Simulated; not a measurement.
# GaSb: B_T against temperature, fitted and tested on a withheld row

The database entry behind the starting cell differs from later determinations by our own check (about 0.4 % long), so it need not match the best structure at ambient conditions.

System: GaSb, 1 Ga and 1 Sb in the cell, space group F-43m. Cell as run: a = 4.322, b = 4.322, c = 4.322 Å, angles 60.0, 60.0, 60.0°, 2 atoms. From the study “Quasi-harmonic thermodynamics of GaSb (F-43m)”.

Method: DFT PBEsol, scalar-relativistic, plane waves, PAW; PAW set soft_1. Settings shared by all rows: cutoff 487.2 eV, 12×12×12 k-mesh, Methfessel-Paxton occupations, smearing width 0.2 eV, search for lower states off, 4×4×4 q-mesh, PAW set soft 1. The program's warnings: phonon interpolation lacks quadrupole term and thermal expansion settings. C_P at room temperature is 96 % of the classical 3R an atom. In this metal the study includes the electrons' free energy, which adds a term that grows with temperature, so the heat capacities need not level off at 3R. This functional closes the gap of a crystal that is a semiconductor, so the runs use smearing; on a Γ-centred mesh partly filled states at the band edge can then soften the optical modes and make the results hang on the k-mesh, which was not tested here.

Quasi-harmonic; a, b, c are the run's own cell vectors.

Results; the value marked ? is withheld:

| temperature (K) | B_T (GPa) |
| --- | --- |
| 0 | 50.70 |
| 50 | 50.63 |
| 100 | 50.37 |
| 150 | 50.04 |
| 200 | 49.68 |
| 250 | 49.32 |
| 298.15 | 48.96 |
| 300 | 48.95 |
| 350 | 48.58 |
| 400 | 48.21 |
| 450 | 47.84 |
| 500 | 47.46 |
| 550 | ? |
| 600 | 46.72 |
| 650 | 46.34 |
| 700 | 45.97 |
| 750 | 45.59 |
| 800 | 45.21 |

Choose a law, fit it, and give the withheld B_T (temperature = 550 K).

**Law.** Once most modes are excited, both the growth of the volume and the vibrations' own part of the curvature go almost in proportion to T, so B_T is close to a straight line. Only rows from 300 K up are used. In symbols, B_T = c0 + c1 τ, τ = T/100 K, with B_T in GPa.

**Fit.** Least squares on 10 rows: the means are 5.5 for τ and 47.087 for the value; the sums about the means are Sxx = 27.5 and Sxy = -20.56. So c1 = Sxy/Sxx = -0.74764 and c0 = 47.087 − c1 × 5.5 = 51.199.

| temperature (K) | τ | computed | fit | computed − fit |
| --- | --- | --- | --- | --- |
| 300 | 3 | 48.95 | 48.956 | -0.006 |
| 350 | 3.5 | 48.58 | 48.582 | -0.002 |
| 400 | 4 | 48.21 | 48.208 | 0.002 |
| 450 | 4.5 | 47.84 | 47.835 | 0.005 |
| 500 | 5 | 47.46 | 47.461 | -0.001 |
| 600 | 6 | 46.72 | 46.713 | 0.007 |
| 650 | 6.5 | 46.34 | 46.339 | 0.001 |
| 700 | 7 | 45.97 | 45.966 | 0.004 |
| 750 | 7.5 | 45.59 | 45.592 | -0.002 |
| 800 | 8 | 45.21 | 45.218 | -0.008 |

The modulus falls by 0.748 GPa for each 100 K, 1.5 % of its value at 300 K.

**Prediction.** At temperature = 550 K, τ = 5.5, so the law predicts 47.087 GPa. The computed value is 47.09 GPa, within one unit of its last digit of the prediction. The row lies between fitted rows, so this is an interpolation. The miss is of the size of the rounding of the printed values.

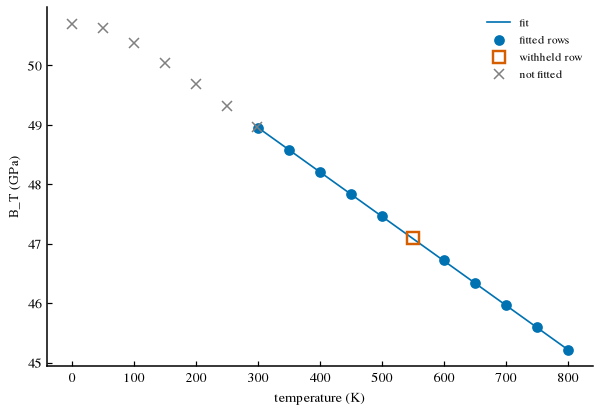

The rows, the fitted law and the withheld row.

The run (DFPT phonons and thermal expansion, PBEsol, GaSb, 2 atoms, k-mesh 12×12×12, cutoff 487.2 eV, q-mesh 4×4×4) took 29 min on 8 threads of Arm Neoverse V1, shared host.

[Hosts, paths, dates, database ids (printed as entryN), source tags and the programs' standing remarks are cut or masked in the printed files.]

[A step with changed settings may run another functional than the one named; its input shows which.]

[Pressures of single members of a volume series are the stress at the run's cutoff; with an incomplete basis they can lie off −dE/dV of the same runs, and they are not shown converged.]
